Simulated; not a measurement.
# C$_{10}$H$_{8}$F$_{2}$Mn: single-point calculation

System: C$_{10}$H$_{8}$F$_{2}$Mn (Mn(C5H4F)2), multiplicity 4.
Method: UKS HSE06 (plane-wave form)-D4/def2-TZVP.

The geometry comes from this level: r2SCAN-D4/def2-SVP.

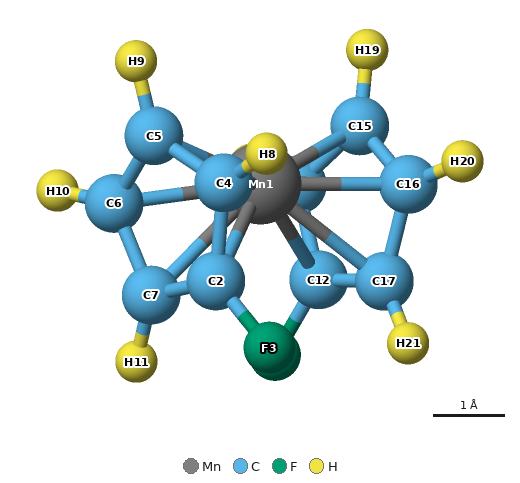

Fig. 1: The input geometry (ball-and-stick view, seen at a tilt; atoms are numbered from 1 in the order of the input). Sticks mark near contacts.

Input file:
```yaml
crystal:
  periodic: [false, false, false]
  atoms:
    - {symbol: Mn, position_ang: [-0.317931, 0.327766, -0.001552]}
    - {symbol: C, position_ang: [1.134009, -0.180623, 1.768274]}
    - {symbol: F, position_ang: [2.456718, -0.305856, 1.665557]}
    - {symbol: C, position_ang: [0.459592, 1.082738, 1.871006]}
    - {symbol: C, position_ang: [-0.940263, 0.780676, 1.969629]}
    - {symbol: C, position_ang: [-1.099732, -0.627256, 1.747345]}
    - {symbol: C, position_ang: [0.215425, -1.225748, 1.671611]}
    - {symbol: H, position_ang: [0.947451, 2.047107, 2.012974]}
    - {symbol: H, position_ang: [-1.739023, 1.500716, 2.151016]}
    - {symbol: H, position_ang: [-2.038692, -1.180817, 1.785972]}
    - {symbol: H, position_ang: [0.450964, -2.274367, 1.490926]}
    - {symbol: C, position_ang: [0.153031, -1.147412, -1.762743]}
    - {symbol: F, position_ang: [0.236084, -2.472950, -1.653952]}
    - {symbol: C, position_ang: [-1.088047, -0.434114, -1.874380]}
    - {symbol: C, position_ang: [-0.741669, 0.955037, -1.977560]}
    - {symbol: C, position_ang: [0.669606, 1.071119, -1.749218]}
    - {symbol: C, position_ang: [1.226057, -0.261792, -1.664115]}
    - {symbol: H, position_ang: [-2.066618, -0.892051, -2.018826]}
    - {symbol: H, position_ang: [-1.435366, 1.775217, -2.165877]}
    - {symbol: H, position_ang: [1.252642, 1.991998, -1.789447]}
    - {symbol: H, position_ang: [2.265763, -0.529389, -1.476651]}
basis:
  gaussian: {orbitals: def2-TZVP, initial_orbitals: start.molden}
magnetization: {spin_polarized: true, initial_magnetization: 3}
hamiltonian: {xc: hse06, dispersion: d4}
scf: {omitted_lower_state_checks: [starts]}
output: {orbitals: {seedname: orbitals}}
```

Machine: 8 threads of Arm Neoverse N1, 23 GiB of memory available, shared host.

Command:
```bash
dft run in.yaml --threads 8 --pin off --events-out ev --progress --plain --max-ram 19148MiB
```

The program's output:
```
Functional definition: HSE06
  name "HSE06"
  cite "Heyd, Scuseria & Ernzerhof, J. Chem. Phys. 118, 8207 (2003) doi:10.1063/1.1564060"
  cite "Krukau, Vydrov, Izmaylov & Scuseria, J. Chem. Phys. 125, 224106 (2006) doi:10.1063/1.2404663"
  cite "Heyd & Scuseria, J. Chem. Phys. 120, 7274 (2004) doi:10.1063/1.1668634"
  cite "Ernzerhof & Perdew, J. Chem. Phys. 109, 3313 (1998) doi:10.1063/1.476928"
  cite "Perdew, Burke & Ernzerhof, Phys. Rev. Lett. 77, 3865 (1996) doi:10.1103/PhysRevLett.77.3865"
  parent pbe
  parameter a = 0.25
  parameter omega = 0.11/bohr
  # The whole range is PBE's own exchange, as in plane waves. The composition of these papers is wPBEh.
  exchange = pbe_x - a*pbe_x_sr(omega) + a*exact_x_sr(omega)
  correlation = pbe_c
these checks for a lower state are left out or cut short: starts
2974 factors; their error is unknown
174 factors; integrals over basis functions are off by at most 2.0e-7 eV
mean field evaluation 1: about -47235.1726 eV, gradient 6.6e-1 eV
mean field evaluation 2: about -47235.1740 eV, gradient 1.7e-3 eV
mean field evaluation 4: about -47235.2560 eV, gradient 6.7e-4 eV
mean field evaluation 8: about -47235.2560 eV, gradient 1.1e-5 eV
mean field -47235.25602923 eV, -1735.8636418677 hartree, gradient 1.6e-5 eV, S^2 3.832580; 0 other end points of the search recorded, 0 dependent functions left out
reference -47235.25608236 eV, -1735.8636438202 hartree; 57, 54 occupied and 408, 411 virtual orbitals, 2974 factors
Total energy: -47235.82731413 eV, -1735.8846362007 hartree
Checks for a lower state left out: starts
```

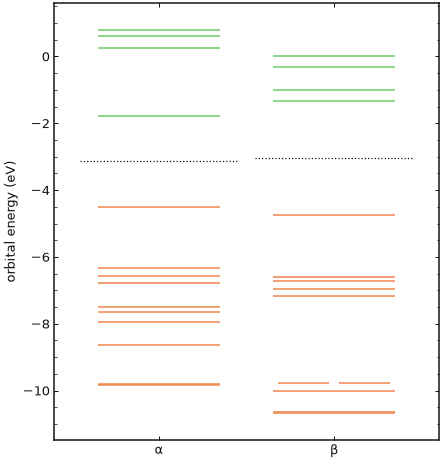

Fig. 2: Orbital energies near the frontier for α and β spins; the dotted line parts filled from empty levels, and levels within 0.02 eV of each other stand side by side. α: highest filled −4.50 eV, lowest empty −1.78 eV, 2.72 eV apart; β: highest filled −4.75 eV, lowest empty −1.33 eV, 3.42 eV apart.

Summary:

| quantity | value |
| --- | --- |
| outcome | converged |
| total energy | −47235.8273 eV |
| mean-field energy | −47235.2561 eV |
| dispersion energy | −0.5712 eV |
| ⟨S²⟩ | 3.833 |
| SCF solution under orbital rotations | stable |
| HOMO (either spin) | −4.50 eV |
| LUMO (either spin) | −1.78 eV |
| wall time | 93 s (CPU time 12 min) |
| peak memory | 4.9 GiB |
